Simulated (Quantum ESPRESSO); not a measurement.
# GaN: infrared lines

GaN, hexagonal, space group P6₃mc (No. 186); a = 3.155 Å and c = 5.145 Å. Zone-centre modes computed with LDA in Quantum ESPRESSO (a plane-wave cutoff of 680 eV and 9 × 9 × 6 k-points). Each line is drawn with a width of 8 cm⁻¹, chosen for the plot; the lines are those of transverse modes, and the longitudinal ones of polar modes lie higher.

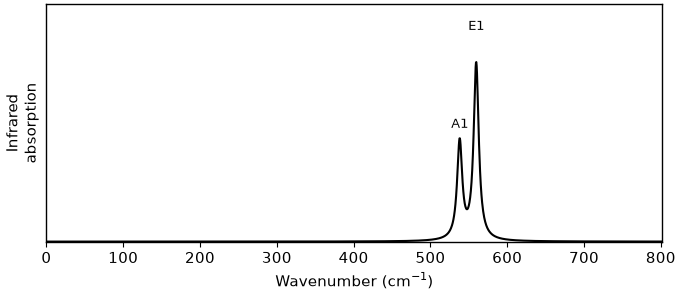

Of the 12 modes at the zone centre three are acoustic. The other 9 lie at six frequencies. In the infrared spectrum the E1 mode at 559.6 cm⁻¹ is the strongest.

```
frequency (cm⁻¹)  modes  infrared (strongest = 100)
           138.8      2                           0
           336.0      1                           0
           538.1      1                          55
           559.6      2                         100
           569.1      2                           0
           698.0      1                           0
```

Wall times in the study that this comes from, which may hold more runs than are used here (LDA, GaN, 4 atoms, k-mesh 9×9×6, cutoff 50 Ry), on shared hosts:

| program | run | hardware | wall time |
| --- | --- | --- | --- |
| Quantum ESPRESSO's pw.x | SCF | 4 MPI ranks of Arm Neoverse V1 | 18 s |
| Quantum ESPRESSO's ph.x | phonons by linear response | 4 MPI ranks of Arm Neoverse V1 | 15 min |
| Quantum ESPRESSO's dynmat.x | zone-centre modes, IR and Raman | 1 thread of Arm Neoverse V1 | 0.45 s |

Each time is that of one step. Some steps read the files of earlier runs, which need not all be listed here.

[This study's Quantum ESPRESSO runs used version 7.5.]
